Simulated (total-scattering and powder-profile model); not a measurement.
# How far must one measure? G(r) of EuZnGe and the range of Q

EuZnGe in the hexagonal space group P6₃/mmc, with a = 4.280 Å and c = 8.662 Å (computed by DFT). G(r) was computed from the structure for neutrons, with the data cut at Q = 8 and 30 Å⁻¹.

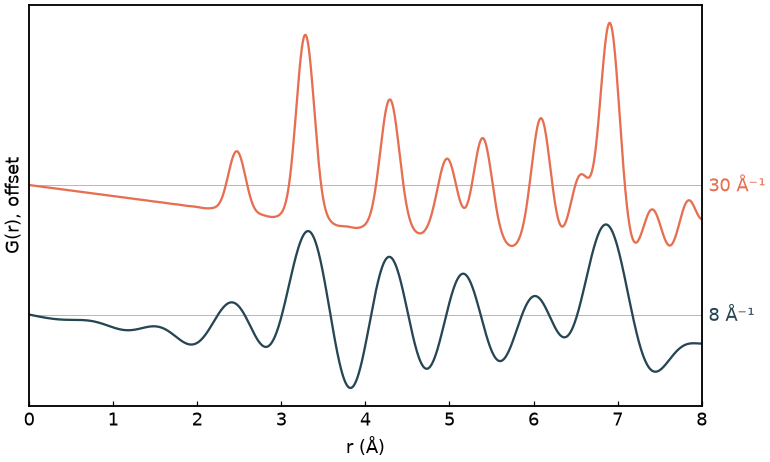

Two distances can be told apart only if they differ by about π/Q_max, which is 0.39 Å at 8 Å⁻¹ and 0.10 Å at 30 Å⁻¹. Thermal motion sets another limit: the pairs at the first distance alone give a peak about 0.23 Å wide, however far the data go. The cut also leaves ripples around every peak, with a period of about 2π/Q_max, 0.79 Å in the lowest curve. They are no distances, though they look like small peaks.
